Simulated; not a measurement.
Ti: molecular dynamics (part 1 of 2)

The run: molecular dynamics of Ti (4 atoms in the cell). Method and program: DFT, LDA, PAW with the program's default frozen-core files, scalar-relativistic, no spin polarisation.

The structure derives from an entry of the Crystallography Open Database. It belongs to a series of runs on one base structure; here: 20 steps of 1.5 fs, thermostat or start set to 1200 K.

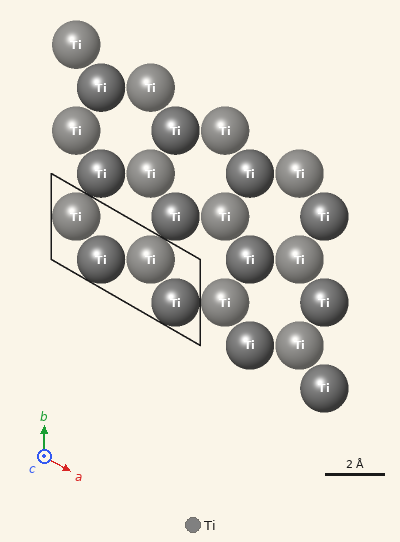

**Figure 1.** The input geometry (spheres-only view of the cell of the calculation, repeated 2 × 3 × 1, along the c axis). An atom can appear more than once, as a periodic image.

## The input
```yaml
crystal:
  lattice:
    - [5.9, 0.0, 0.0]
    - [-1.475, 2.5547749412, 0.0]
    - [0.0, 0.0, 4.68]
  atoms:
    - { symbol: Ti, position: [0.1666666666, 0.6666666667, 0.25] }
    - { symbol: Ti, position: [0.6666666666, 0.6666666667, 0.25] }
    - { symbol: Ti, position: [0.3333333334, 0.3333333333, 0.75] }
    - { symbol: Ti, position: [0.8333333334, 0.3333333333, 0.75] }
kpoints:
  mp_grid: { grid: [4, 7, 4] }
scf:
  occupations: { method: fermi_dirac, width: 0.08 }
hamiltonian:
  xc: lda
  pseudopotentials: { kind: paw }
output:
  forces: true
  stress: true
md:
  timestep: 1.5
  n_steps: 20
  ensemble: nvt_langevin
  temperature: 1200
  initial_velocities: maxwell_boltzmann
  seed: 286744
```

Machine: 2 threads of Intel Xeon (Granite Rapids), 32 GiB of memory available, shared host.

Launch command:
```bash
dft run input.yaml --threads 2 --pin off --max-ram 4096MiB --backend cpu --events-out ev --progress --plain --runs-dir out
```

## What the program printed
```
Warning: md: disabling space-group detection — thermal motion breaks the input geometry's symmetry, so no spatial operation reduces the k-mesh or symmetrises the density; time reversal is kept, so that k and −k are solved as one point where they differ and the mesh holds both, and exact exchange and, on two spinor components, a DFT+U term hold to it where the run has them: on two components no moment then forms, and a state that bears one, which a typed moment (crystal.atoms[].spin; refused beside efield: under a hybrid functional) reaches, can lie lower, under hf by electronvolts; crystal.symmetry.detect: false (a key that needs symmetry detection or time reversal refuses this as the deck is read) with time_reversal: false beside it drops time reversal too
Warning: output.stress: scf.convergence.dr2_threshold = 4e-9 eV (the default of an md: trajectory) is looser than the 4e-10 eV advised for a printed stress (1e-10 eV for each atom of the cell: 4). What an SCF threshold leaves in a stress goes as its square root, and in the free energy as the threshold itself, and one threshold admits the most on a small cell: of the crystals measured, under no hybrid functional and no lock of the moments, on runs that ended without the residual-converged pass, on stresses that held no estimate of that error, the worst erred by over 100 MPa in a component at 1e-7 eV an atom and by under 5 at 1e-10. Set scf.convergence.dr2_threshold to 4e-10 eV or tighter. The threshold is an SCF's pass mark: one that does not reach it within its budget of iterations ends unconverged, or closes short of it on a stop that the run arms, and scf.convergence.dr2_threshold's page says what that costs each kind of run
Engine: dft, x86_64-unknown-linux-gnu
Pseudopotentials: kind: paw
Pseudopotential: Ti, paw, valence charge 12, recommended cutoff 420 eV (normal), Ti.paw
Functional definition: SPW92
  exchange = slater_x
  correlation = pw_c
Crystal: 4 atoms, lattice volume = 70.542 Å³
Basis set: ecut = 420 eV, 1379 PW (Γ)
Bands: 29, of which v1, the nominal top of the filled ones, is band 24 counted from 1 (23 counted from 0)
Symmetry: 1 space group operations
k-points: 58 of 112 (time reversal used)
Non-local potential: Ti, projectors of the file, l = 0: 3, l = 1: 2, l = 2: 3, l = 3: 1
PAW form: soft (Blöchl's): semilocal exchange-correlation on the pseudo side does not see the compensation charge
PAW frozen core: Ti, regenerated for the run's functional, and the local potential with it (the file was generated under x = pbe(κ = 0.804, μ = 0.2195149727645171), c = pbe(β = 0.06672455060314922))
PAW one-centre angular grid: Ti, 590 points (default); XC on 64 Gauss nodes
Initial density: superposition of atomic densities (neutral atoms: chi_scale 0, normalization atom), corrected by the library's trained network
Initial wavefunctions: pseudopotential atomic-orbital guess
Functional: x = slater, c = lda
SCF iter   1: F=—  HF=-9801.062818 eV  |F-HF|=—  |Δ(HF+E_count)|=         —  Δρ=6.17e-3  dr2=1.08e-2  ethr=1.77e-3  ⟨swp⟩=4.3  Hψ=6553  notcnv=0
preconditioner: auto → Kerker (q_TF=auto, 2.559 Å⁻¹)  [metal: Δε(μ)=0.053 eV  Ē_g=2.336 eV  σ=0.080 eV  W_gap=0.17  n_scr=20 (ndim 8)  ℏωp=17.7 eV  f_vac=0.000  D(μ)=4.05/eV (n_scr^D=38)]
SCF iter   2: F=—  HF=-9801.060601 eV  |F-HF|=—  |Δ(HF+E_count)|=   2.22e-3  Δρ=3.00e-3  dr2=2.32e-3  ethr=2.25e-5  ⟨swp⟩=2.6  Hψ=3168  notcnv=0
SCF iter   3: F=—  HF=-9801.060759 eV  |F-HF|=—  |Δ(HF+E_count)|=   1.58e-4  Δρ=6.21e-4  dr2=1.33e-4  ethr=4.83e-6  ⟨swp⟩=2.2  Hψ=2337  notcnv=0
SCF iter   4: F=—  HF=-9801.060790 eV  |F-HF|=—  |Δ(HF+E_count)|=   3.06e-5  Δρ=7.18e-5  dr2=3.30e-6  ethr=2.77e-7  ⟨swp⟩=1.0  Hψ=1682  notcnv=0
SCF iter   5: F=—  HF=-9801.060795 eV  |F-HF|=—  |Δ(HF+E_count)|=   5.19e-6  Δρ=1.23e-5  dr2=5.71e-8  ethr=6.88e-9  ⟨swp⟩=2.0  Hψ=2112  notcnv=0
SCF iter   6: F=—  HF=-9801.060795 eV  |F-HF|=—  |Δ(HF+E_count)|=   7.39e-9  Δρ=3.29e-6  dr2=5.31e-9  ethr=8.33e-12  ⟨swp⟩=4.1  Hψ=6290  notcnv=0
SCF iter   7: F=-9801.060795 eV  HF=-9801.060795 eV  |F-HF|=8.19e-11  |Δ(HF+E_count)|=  1.51e-10  Δρ=8.51e-7  dr2=4.37e-10  ethr=8.33e-12  ⟨swp⟩=3.1  Hψ=4787  notcnv=0
SCF 1 converged in 7 iterations: F = -9801.060795 eV  dr2 = 4.37e-10
  greatest PAW one-centre occupation: 0.999 electrons in one spin orbital (limit 2), on the Ti atom at site 1 (counted from 0), in its partial waves of l = 0
md step     0: t =     0.00 fs  T =   900.0 K  F+E_penalty+E_count = -9801.06079478 eV  E_kin = 0.465336 eV  P_inst = -9.0951 GPa  (7 SCF iters)
Initial density: handed on by an earlier stage of this run
Initial wavefunctions: those handed on with the density
iter 1 solved again at ethr=9.49e-6 eV; its pass at ethr=3.10e-3 eV (dr2=4.56e-3 eV) is discarded
SCF iter   1: F=—  HF=-9801.060605 eV  |F-HF|=—  |Δ(HF+E_count)|=         —  Δρ=1.57e-3  dr2=4.81e-3  ethr=9.49e-6  ⟨swp⟩=1.4  Hψ=9686  notcnv=0
preconditioner: auto → Kerker (q_TF=auto, 2.559 Å⁻¹)  [metal: Δε(μ)=0.039 eV  Ē_g=2.324 eV  σ=0.080 eV  W_gap=0.12  n_scr=20 (ndim 8)  ℏωp=17.7 eV  f_vac=0.000  D(μ)=4.12/eV (n_scr^D=38)]
SCF iter   2: F=—  HF=-9801.059992 eV  |F-HF|=—  |Δ(HF+E_count)|=   6.13e-4  Δρ=8.36e-4  dr2=1.58e-3  ethr=9.49e-6  ⟨swp⟩=1.0  Hψ=1682  notcnv=0
SCF iter   3: F=—  HF=-9801.059643 eV  |F-HF|=—  |Δ(HF+E_count)|=   3.49e-4  Δρ=1.37e-4  dr2=3.59e-5  ethr=3.28e-6  ⟨swp⟩=2.0  Hψ=2145  notcnv=0
SCF iter   4: F=—  HF=-9801.059637 eV  |F-HF|=—  |Δ(HF+E_count)|=   5.92e-6  Δρ=4.12e-5  dr2=1.37e-6  ethr=7.48e-8  ⟨swp⟩=2.0  Hψ=2225  notcnv=0
SCF iter   5: F=—  HF=-9801.059636 eV  |F-HF|=—  |Δ(HF+E_count)|=   9.37e-7  Δρ=1.05e-5  dr2=1.07e-7  ethr=2.86e-9  ⟨swp⟩=2.0  Hψ=2166  notcnv=0
SCF iter   6: F=—  HF=-9801.059636 eV  |F-HF|=—  |Δ(HF+E_count)|=   1.72e-8  Δρ=2.95e-6  dr2=6.77e-9  ethr=2.23e-10  ⟨swp⟩=2.3  Hψ=2413  notcnv=0
SCF iter   7: F=-9801.059636 eV  HF=-9801.059636 eV  |F-HF|=2.93e-10  |Δ(HF+E_count)|=   1.32e-9  Δρ=7.01e-7  dr2=4.03e-10  ethr=8.33e-12  ⟨swp⟩=3.9  Hψ=5020  notcnv=0
SCF 2 converged in 7 iterations: F = -9801.059636 eV  dr2 = 4.03e-10
md step     1: t =     1.50 fs  T =   822.9 K  F+E_penalty+E_count = -9801.05963594 eV  E_kin = 0.425493 eV  P_inst = -9.1461 GPa  (7 SCF iters)
[... from here on the SCF iterations and repeated set-up lines of each step are left out, up to the last step ...]
SCF 3 converged in 7 iterations: F = -9801.056313 eV  dr2 = 4.21e-10
md step     2: t =     3.00 fs  T =   828.9 K  F+E_penalty+E_count = -9801.05631339 eV  E_kin = 0.428597 eV  P_inst = -9.1115 GPa  (7 SCF iters)
SCF 4 converged in 7 iterations: F = -9801.050815 eV  dr2 = 2.84e-10
md step     3: t =     4.50 fs  T =   846.8 K  F+E_penalty+E_count = -9801.05081503 eV  E_kin = 0.437841 eV  P_inst = -9.0434 GPa  (7 SCF iters)
SCF 5 converged in 7 iterations: F = -9801.043216 eV  dr2 = 2.41e-10
md step     4: t =     6.00 fs  T =   863.8 K  F+E_penalty+E_count = -9801.04321619 eV  E_kin = 0.446633 eV  P_inst = -8.9516 GPa  (7 SCF iters)
SCF 6 converged in 5 iterations: F = -9801.033773 eV  dr2 = 1.53e-9
md step     5: t =     7.50 fs  T =   850.4 K  F+E_penalty+E_count = -9801.03377342 eV  E_kin = 0.439713 eV  P_inst = -8.8621 GPa  (5 SCF iters)
SCF 7 converged in 5 iterations: F = -9801.022730 eV  dr2 = 9.89e-10
md step     6: t =     9.00 fs  T =   768.5 K  F+E_penalty+E_count = -9801.02272953 eV  E_kin = 0.397357 eV  P_inst = -8.8130 GPa  (5 SCF iters)
SCF 8 converged in 5 iterations: F = -9801.009606 eV  dr2 = 6.67e-10
md step     7: t =    10.50 fs  T =   891.2 K  F+E_penalty+E_count = -9801.00960645 eV  E_kin = 0.460781 eV  P_inst = -8.5830 GPa  (5 SCF iters)
SCF 9 converged in 5 iterations: F = -9800.994320 eV  dr2 = 3.86e-10
md step     8: t =    12.00 fs  T =   766.8 K  F+E_penalty+E_count = -9800.99431985 eV  E_kin = 0.396464 eV  P_inst = -8.5199 GPa  (5 SCF iters)
SCF 10 converged in 5 iterations: F = -9800.977803 eV  dr2 = 4.71e-10
md step     9: t =    13.50 fs  T =   656.9 K  F+E_penalty+E_count = -9800.97780282 eV  E_kin = 0.339619 eV  P_inst = -8.4345 GPa  (5 SCF iters)
SCF 11 converged in 7 iterations: F = -9800.960975 eV  dr2 = 4.46e-10
md step    10: t =    15.00 fs  T =   528.6 K  F+E_penalty+E_count = -9800.96097488 eV  E_kin = 0.273309 eV  P_inst = -8.3576 GPa  (7 SCF iters)
SCF 12 converged in 5 iterations: F = -9800.942924 eV  dr2 = 3.48e-10
md step    11: t =    16.50 fs  T =   583.9 K  F+E_penalty+E_count = -9800.94292396 eV  E_kin = 0.301910 eV  P_inst = -8.1228 GPa  (5 SCF iters)
SCF 13 converged in 5 iterations: F = -9800.922286 eV  dr2 = 9.70e-10
md step    12: t =    18.00 fs  T =   590.6 K  F+E_penalty+E_count = -9800.92228554 eV  E_kin = 0.305360 eV  P_inst = -7.9106 GPa  (5 SCF iters)
SCF 14 converged in 5 iterations: F = -9800.899965 eV  dr2 = 3.67e-10
md step    13: t =    19.50 fs  T =   552.3 K  F+E_penalty+E_count = -9800.89996519 eV  E_kin = 0.285585 eV  P_inst = -7.7221 GPa  (5 SCF iters)
SCF 15 converged in 4 iterations: F = -9800.874386 eV  dr2 = 3.52e-9
md step    14: t =    21.00 fs  T =   689.8 K  F+E_penalty+E_count = -9800.87438577 eV  E_kin = 0.356644 eV  P_inst = -7.3693 GPa  (4 SCF iters)
SCF 16 converged in 4 iterations: F = -9800.848372 eV  dr2 = 3.64e-9
md step    15: t =    22.50 fs  T =   482.0 K  F+E_penalty+E_count = -9800.84837243 eV  E_kin = 0.249218 eV  P_inst = -7.2897 GPa  (4 SCF iters)
SCF 17 converged in 5 iterations: F = -9800.824025 eV  dr2 = 7.65e-10
md step    16: t =    24.00 fs  T =   520.4 K  F+E_penalty+E_count = -9800.82402509 eV  E_kin = 0.269078 eV  P_inst = -7.0289 GPa  (5 SCF iters)
SCF 18 converged in 5 iterations: F = -9800.799476 eV  dr2 = 4.46e-10
md step    17: t =    25.50 fs  T =   464.5 K  F+E_penalty+E_count = -9800.79947629 eV  E_kin = 0.240168 eV  P_inst = -6.8355 GPa  (5 SCF iters)
SCF 19 converged in 5 iterations: F = -9800.776355 eV  dr2 = 6.71e-10
md step    18: t =    27.00 fs  T =   417.7 K  F+E_penalty+E_count = -9800.77635546 eV  E_kin = 0.215992 eV  P_inst = -6.6554 GPa  (5 SCF iters)
SCF 20 converged in 5 iterations: F = -9800.752176 eV  dr2 = 3.49e-10
md step    19: t =    28.50 fs  T =   482.7 K  F+E_penalty+E_count = -9800.75217597 eV  E_kin = 0.249554 eV  P_inst = -6.3862 GPa  (5 SCF iters)
iter 1 solved again at ethr=3.60e-6 eV; its pass at ethr=3.10e-3 eV (dr2=1.73e-3 eV) is discarded
SCF iter   1: F=—  HF=-9800.728810 eV  |F-HF|=—  |Δ(HF+E_count)|=         —  Δρ=1.13e-3  dr2=2.31e-3  ethr=3.60e-6  ⟨swp⟩=1.9  Hψ=9320  notcnv=0
preconditioner: auto → Kerker (q_TF=auto, 2.559 Å⁻¹)  [metal: Δε(μ)=0.003 eV  Ē_g=2.333 eV  σ=0.080 eV  W_gap=0.01  n_scr=20 (ndim 8)  ℏωp=17.7 eV  f_vac=0.000  D(μ)=4.53/eV (n_scr^D=42)]
SCF iter   2: F=—  HF=-9800.728473 eV  |F-HF|=—  |Δ(HF+E_count)|=   3.36e-4  Δρ=6.16e-4  dr2=8.59e-4  ethr=3.60e-6  ⟨swp⟩=1.0  Hψ=1685  notcnv=0
SCF iter   3: F=—  HF=-9800.728273 eV  |F-HF|=—  |Δ(HF+E_count)|=   2.00e-4  Δρ=8.79e-5  dr2=1.30e-5  ethr=1.79e-6  ⟨swp⟩=2.0  Hψ=2153  notcnv=0
SCF iter   4: F=—  HF=-9800.728268 eV  |F-HF|=—  |Δ(HF+E_count)|=   5.11e-6  Δρ=3.40e-5  dr2=9.02e-7  ethr=2.70e-8  ⟨swp⟩=2.0  Hψ=2262  notcnv=0
SCF iter   5: F=—  HF=-9800.728269 eV  |F-HF|=—  |Δ(HF+E_count)|=   1.23e-6  Δρ=8.21e-6  dr2=5.30e-8  ethr=1.88e-9  ⟨swp⟩=2.0  Hψ=2132  notcnv=0
SCF iter   6: F=-9800.728269 eV  HF=-9800.728269 eV  |F-HF|=1.66e-9  |Δ(HF+E_count)|=   1.29e-8  Δρ=2.20e-6  dr2=3.02e-9  ethr=8.33e-12  ⟨swp⟩=4.6  Hψ=5995  notcnv=0
SCF 21 converged in 6 iterations: F = -9800.728269 eV  dr2 = 3.02e-9
md step    20: t =    30.00 fs  T =   387.1 K  F+E_penalty+E_count = -9800.72826920 eV  E_kin = 0.200170 eV  P_inst = -6.2436 GPa  (6 SCF iters)
```

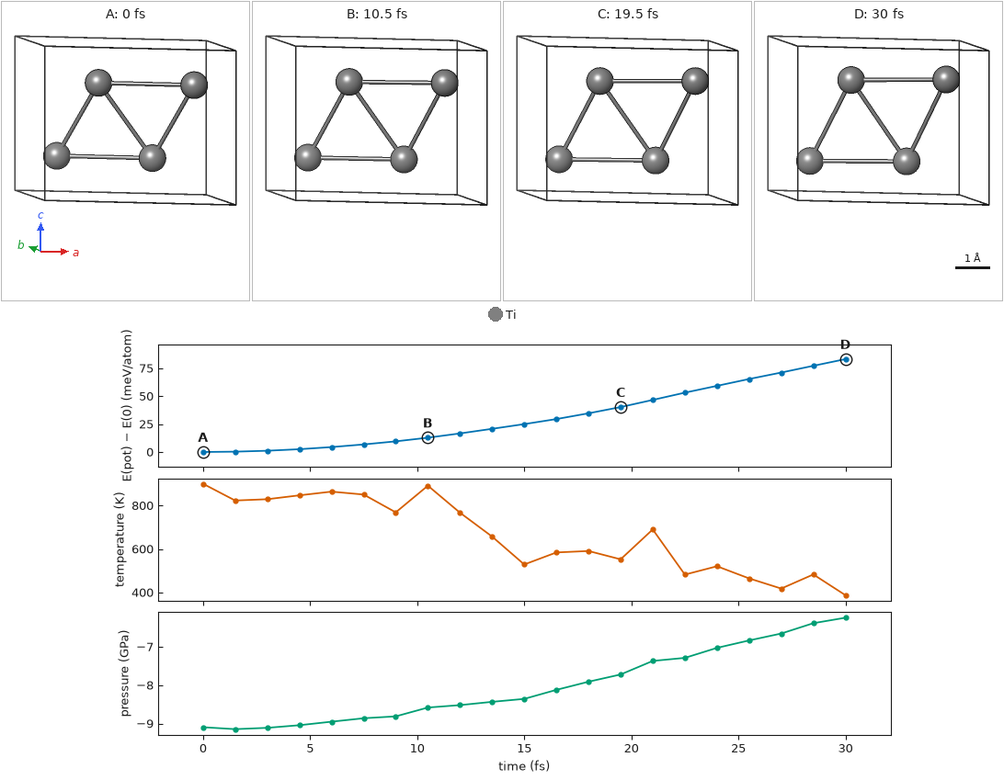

**Figure 2.** Frames of the molecular dynamics (ball-and-stick, simulation cell, seen slightly off an axis) above the curves, on which the letters mark them. The trajectory kept here has 21 frames over 30 fs. The temperature starts at 900 K, ranges from 387 to 900 K and averages 518 K over the second half. The potential energy ends 83.1 meV/atom above its first value. With the common drift removed, the root-mean-square displacement is 0.16 Å.

```
NSCF: frozen V_eff on 58 k-points
the band table was solved once a step of the walk had ended and its energy, with any forces and stress, was formed, with the checks that follow a solve (6847 applications of the Hamiltonian). They found nothing against the state; the energy, forces and stress were not computed again (output.eigenvalues in the input reference)
SCF converged after 6 iterations
Free energy (F): -9800.728269 eV
Harris-Foulkes:  -9800.728269 eV  (|F-HF|=1.66e-9)
Internal energy: -9800.628093 eV  (E = F + TS)
E sigma→0 (E₀):  -9800.678181 eV
Entropy (-TS):   -0.100176 eV (-25.044 meV/atom)
Fermi energy:    12.811662 eV
--- Per-component energies (eV) ---
  E_band       = -645.823939
  E_kinetic    = 1089.500555
  E_local      = -3399.065140  (includes V_loc(G=0)·N_el)
  E_nonlocal   = 48.881946
  E_hartree    = 1393.774997
  E_xc         = -385.871660
  E_vxc        = -485.546105  (∫ρ·V_xc dr)
  E_paw        = -3996.249301  (= ΣΔE_a)
  E_vpaw       = -687.146679  (= ΣTr[D̂ρ^β])
  E_aug_tail   = 0.000400  (compensation charges beyond the density's cutoff)
  E_ewald      = -4552.903692
  E_core_change = 1.303801  (= ΣΔE_core)
  E_smearing   = -0.100176  (= −TS)
  E_closure    = 0.000000  (closes the sum)
  Σ components = -9800.728269   (vs F -9800.728269, Δ=0.00e0)
--- Forces (eV/Å), atoms counted from 1 ---
  atom   1  Ti     0.04955727     0.73274396     0.88657918
  atom   2  Ti    -0.19522512    -0.73353531     1.22522126
  atom   3  Ti     0.19877368    -0.62198437    -0.66596965
  atom   4  Ti    -0.05309848     0.62277287    -1.44581693
  max |Σ_I F_I| component: 1.39e-5 eV/Å
--- Stress (GPa, compression-positive) ---
       -7.587616      -0.339361      -0.260211
       -0.339361      -7.373884      -0.179142
       -0.260211      -0.179143      -4.678496
  P = ⅓ Tr σ = -6.5467 GPa (-65.467 kbar)
--- Band table (eV; the first three rows and the last of 58) ---
  k-point 0: bands = ["-43.4537", "-43.3239", "-43.2807", "-43.2157", "-20.3906", "-20.2401", "-20.2001", "-19.9172", "-19.8683", "-19.7524", "-19.7302", "-19.6876", "-19.6494", "-19.5754", "-19.5708", "-19.5305", "6.7887", "10.1077", "10.5258", "10.5451", "11.0668", "12.2970", "13.0967", "13.2009", "13.3914", "13.4182", "13.5326", "13.6803", "13.7037"]
  k-point 1: bands = ["-43.4405", "-43.3234", "-43.2875", "-43.2230", "-20.3215", "-20.2796", "-20.2150", "-19.8726", "-19.8534", "-19.7517", "-19.7216", "-19.6836", "-19.6580", "-19.6294", "-19.5824", "-19.5489", "7.2936", "9.8249", "10.1879", "10.6814", "11.5758", "11.9762", "12.5446", "13.2364", "13.3393", "13.4545", "13.5038", "13.6011", "13.9539"]
  k-point 2: bands = ["-43.4243", "-43.3280", "-43.2918", "-43.2309", "-20.2981", "-20.2782", "-20.1942", "-19.8406", "-19.8279", "-19.7895", "-19.7126", "-19.6947", "-19.6737", "-19.6606", "-19.5927", "-19.5599", "8.5104", "8.6926", "10.2211", "10.4696", "11.6304", "12.1390", "12.3246", "13.2433", "13.3044", "13.3753", "13.4380", "13.6242", "14.1444"]
  k-point 57: bands = ["-43.3509", "-43.2913", "-43.2727", "-43.2225", "-20.2563", "-20.2016", "-20.1730", "-20.1007", "-20.0571", "-19.9461", "-19.8452", "-19.7690", "-19.7447", "-19.7080", "-19.6551", "-19.6216", "10.0802", "10.8808", "11.1572", "11.3733", "11.5077", "11.7356", "11.9180", "11.9494", "12.8387", "12.9721", "13.0346", "13.4991", "13.7629"]
--- MD trajectory: 20 steps, t = 0.0 → 30.0 fs ---
  final state: T = 387.1 K   F+E_penalty+E_count = -9800.72826920 eV   E_kin = 0.200170 eV
```
